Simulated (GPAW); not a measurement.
# Spinning sidebands of ⁷Li in LiMnF₄

LiMnF₄ in the orthorhombic space group Imma. Each Mn ion has spin 2; the little of its spin density that sits at the other nuclei shifts their NMR lines. That density was computed in GPAW with revPBE (U = 3.9 eV on Mn), the atoms as given and all moments parallel, and scaled down to the polarisation that a field gives above the ordering temperature, as S(S + 1)/(T − θ), with θ set to zero, which leaves the size of the shifts rough. The spread of the sidebands comes from the dipole fields of the ions. The spectra are drawn for 9.4 T (155.6 MHz) and 320 K, with lines of a set width; real ones are often much broader and then run together.

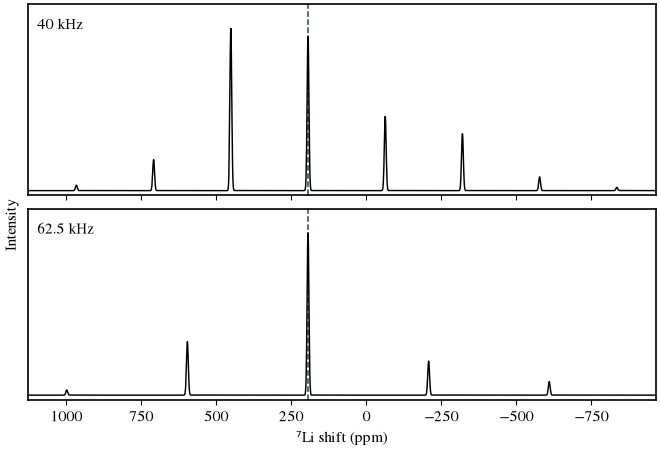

The isotropic line stands at 194 ppm (dashed) in both spectra. All others are sidebands, 257 ppm apart at 40 kHz and 402 ppm at 62.5 kHz, so they move when the rate changes and give themselves away. At 40 kHz a sideband is even stronger than the isotropic line. Orbital shifts and those from an anisotropic g aren't included. Quadrupolar couplings are left out too. The run says nothing on whether this crystal structure is the stable one.

Measured cost: 2.7 min on 4 MPI ranks of Arm Neoverse N1, shared host (GPAW, SCF, revPBE+U, spin-polarised, LiMnF4, 12 atoms, k-mesh 4×4×4, cutoff 500 eV).
